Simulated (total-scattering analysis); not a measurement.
# The zinc-blende solid solution (Cd₀.₅₉,Zn₀.₄₁)Te on heating

512 atoms of the zinc-blende solid solution (Cd₀.₅₉,Zn₀.₄₁)Te were heated step by step at zero pressure. The method: classical molecular dynamics, Stillinger-Weber II-VI potential (Zhou et al., Phys. Rev. B 88, 085309 (2013)). Each point is an average over 5.2 ps; the energy holds the mean potential energy and 3/2 kT of motion. The run at 1950 K is left out, neither a sound crystal nor a full liquid.

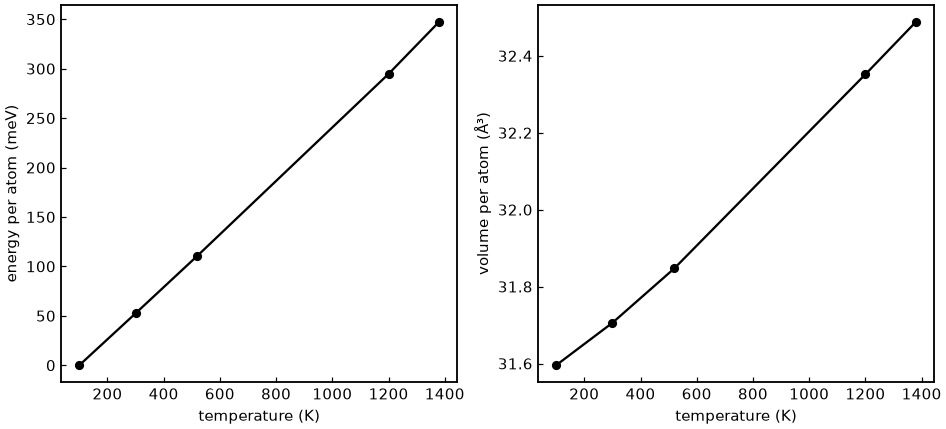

In the crystal the energy rises in a nearly straight line. Up to 520 K its slope is 3.06 k per atom (k is Boltzmann's constant). Classical mechanics gives 3 k for atoms on harmonic springs, half in motion and half in the springs: the rule of Dulong and Petit. Quantum effects, which this run leaves out, would lower it at low temperature. The volume per atom grows with it. A straight line up to 520 K means a linear expansion coefficient of 6.3 × 10⁻⁶ per K (a third of the relative slope of the volume). That is this potential's value, not a measured one. None of the runs shown melted in its few picoseconds. A small perfect crystal without a surface can be heated well beyond its melting point before it melts.

| T (K) | state | energy from the first point (meV/atom) | volume (Å³/atom) |
| --- | --- | --- | --- |
| 100 | crystal | 0.0 | 31.596 |
| 300 | crystal | 52.5 | 31.706 |
| 520 | crystal | 110.7 | 31.847 |
| 1200 | crystal | 294.7 | 32.352 |
| 1380 | crystal | 347.5 | 32.489 |

Unless a measurement is named, the values are calculated.

The run (LAMMPS, dynamics of 29500 steps in all, Zn53Cd75Te128, 512 atoms) took 37 s on 1 thread of Arm Neoverse V1, shared host.
